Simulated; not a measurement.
In doubt: masses and optical values from hybrid runs of this build are listed as unsure (in some of the runs), which bears on the screening that GW takes from such a start.

Consider Cs2SnI6 (Fm-3m).

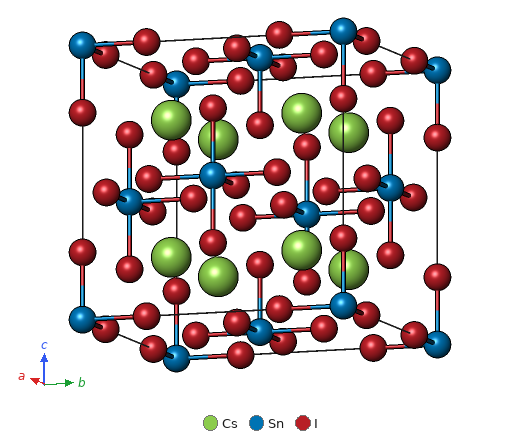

The structure (caesium green, tin blue, iodine red). Some periodic images of atoms are drawn too.

```xyz
9
Lattice="0.0000 5.8138 5.8138 5.8138 0.0000 5.8138 5.8138 5.8138 0.0000" Properties=species:S:1:pos:R:3 pbc="T T T"
Cs    2.9069    2.9069    2.9069
Cs    8.7207    8.7207    8.7207
Sn    0.0000    0.0000    0.0000
I     2.8529    5.8138    5.8138
I     5.8138    2.8529    5.8138
I     8.7747    5.8138    5.8138
I     5.8138    8.7747    5.8138
I     5.8138    5.8138    2.8529
I     5.8138    5.8138    8.7747
```

The cell and positions come from the Crystallography Open Database and are kept as given unless a step says otherwise. Spin-orbit coupling is left out unless a run names it. PAW set soft_2, made with PBE.

Gaps computed with an electronic-structure code without a self-energy: HSE06 0.92 eV, PBE0 1.61 eV and LDA 0.00 eV.

Question: Estimate the G0W0@HSE06 gap with 2×2×2 mesh, 1029 empty bands, screening to 110 eV, default PAW files.

About 1.78 eV: on its mesh the run moves the gap from 0.92 eV by +0.86 eV. Among the scalar-relativistic levels given, PBE0 is nearest (−0.17 eV). Bands and cutoff are finite, so the gap is not at the basis limit. The miss can reach some tenths of an eV and take either sign; the mesh is an error of its own. The 2×2×2 mesh is coarse for this cell (its supercell is 16 Å along the shortest edge). The RPA ε∞ on it, from the HSE06 start, is 4.55; such meshes misread the long-range screening, most where the gap is narrow. The many-body steps are scalar-relativistic: spin-orbit coupling is not in them.

Wall times in the study that this comes from, which may hold more runs than are used here (Cs2SnI6, 9 atoms, cutoff 420 eV), all on 1 × NVIDIA H100 80GB HBM3 (shared by up to 3 runs) with 3 threads of AMD EPYC 7R13 (Zen 3), shared host:

| run | level | k-mesh | empty bands | screening cutoff | frequencies | wall time |
| --- | --- | --- | --- | --- | --- | --- |
| SCF and bands | HSE06 | 2×2×2 | – | – | – | 17 s |
| G0W0 | HSE06 | 2×2×2 | 1029 | 110 eV | contour deformation | 93 s |
| SCF and bands | PBE0 | 2×2×2 | – | – | – | 16 s |
| SCF and bands | LDA | 4×4×4 | – | – | – | 2.1 s |

[Paths, hosts, dates, memory and timing lines, banners, echoed tables and standing remarks are left out of the program output.]

[Logs are printed without paths, hosts, clocks, repeated set-up lines and the standing remarks that a program may print on its own settings, such as how far it seeks lower states.]

[Runs of the session that timed out or met a known fault of the program may be left out.]

[Cells called generated may have been cut or substituted from an entry of the Crystallography Open Database or the Materials Project.]

[Hosts, paths, dates, database ids (printed as entryN), source tags and the programs' standing remarks are cut or masked in the printed files.]
